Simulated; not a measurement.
# The crystal structure of MgCdC₂O₆

MgCdC₂O₆ in the trigonal space group R3̄, a = 4.794 Å and c = 15.500 Å. This is the relaxed structure, by PBEsol.

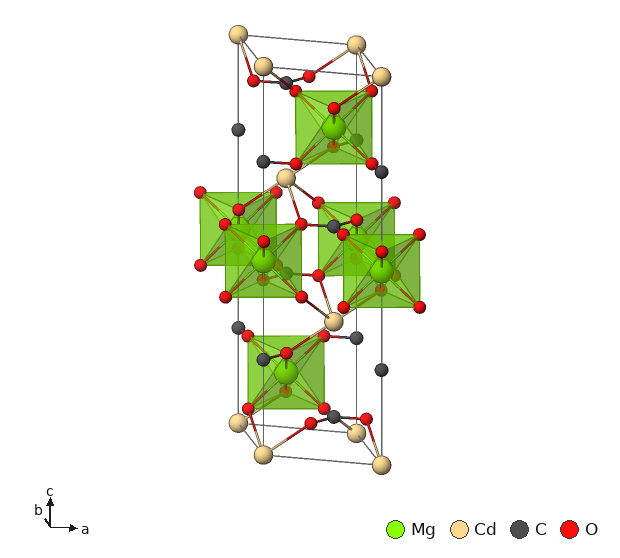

The Mg atoms sit inside the shaded polyhedra. Thin lines mark the conventional cell. Atoms beyond the cell are drawn where they complete the neighbours of those inside.

Around each Mg lie six O, at the corners of an octahedron, 2.09 Å away. Around each Cd lie six O, at the corners of an octahedron, 2.31 Å away. Each C has three O neighbours, 1.29 Å away, in a flat triangle. No two MgO₆ octahedra have an atom in common. No two CdO₆ octahedra have an atom in common. Each O is bound to one C, one Cd and one Mg. The bonds link all atoms into one three-dimensional net.

The conventional cell holds 3 formula units in 308.5 Å³, which makes a density of 4.15 g/cm³. Whether MgCdC₂O₆ takes this structure at room conditions isn't tested here.

Cost of the run (cell relaxation, PBEsol, MgCdC2O6, 10 atoms, k-mesh 7×7×7, cutoff 420 eV): 28 s of wall time on 4 threads of Intel Xeon 6975P-C (Granite Rapids), shared host.
